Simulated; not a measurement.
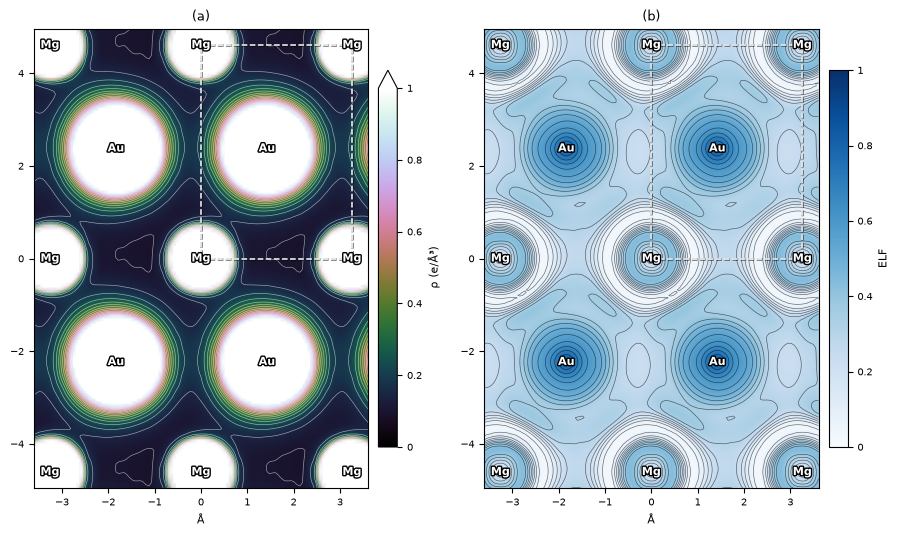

MgAu. (a) valence charge density (pseudo); (b) ELF on the (011) plane of the conventional cell.

Space group Pm; changed on purpose from its base cell (atom 2 (Au) moved by (-0.200, -0.100) A along y and z); not relaxed (largest force 0.8 eV/Å); computed pressure about 3 GPa in this cell; computed without spin polarisation.

Level of theory: DFT r2SCAN, scalar-relativistic, plane waves, PAW.

Core electrons are frozen (PAW), and the valence fields are smoothed inside the atomic spheres.

What does the map show?

Answer. Atoms in the plane: Mg and Au.
Mg–Au (2.65 Å): the density is about 0.31 e/Å³ at the midpoint; the ELF is about 0.40 at the midpoint.
Mg–Au (2.77 Å): ρ at the midpoint is about 0.25 e/Å³; the ELF is about 0.40 at the midpoint.
Mg–Au (2.89 Å): the density is about 0.21 e/Å³ at the midpoint; the ELF is about 0.35 at the midpoint.
Between the atoms the lowest density in this plane is 0.09 e/Å³.
The features right at Au lie inside the PAW spheres, where the map follows smoothed inner orbitals and isn't to be read closely.

Does the calculation give a band gap?

Answer. It is metallic or semimetallic at this level of theory: no gap opens.

Run time: the r2SCAN single point behind this (2 atoms in its input) took 1.9 min of wall time on one thread of Arm Neoverse V1, with a peak memory of 0.89 GiB. The command was `dft run input.yaml --threads 1 --pin off --max-ram 2560MiB --backend cpu --events-out ev --progress --plain --runs-dir out`. The host was shared, and the program was a development build.
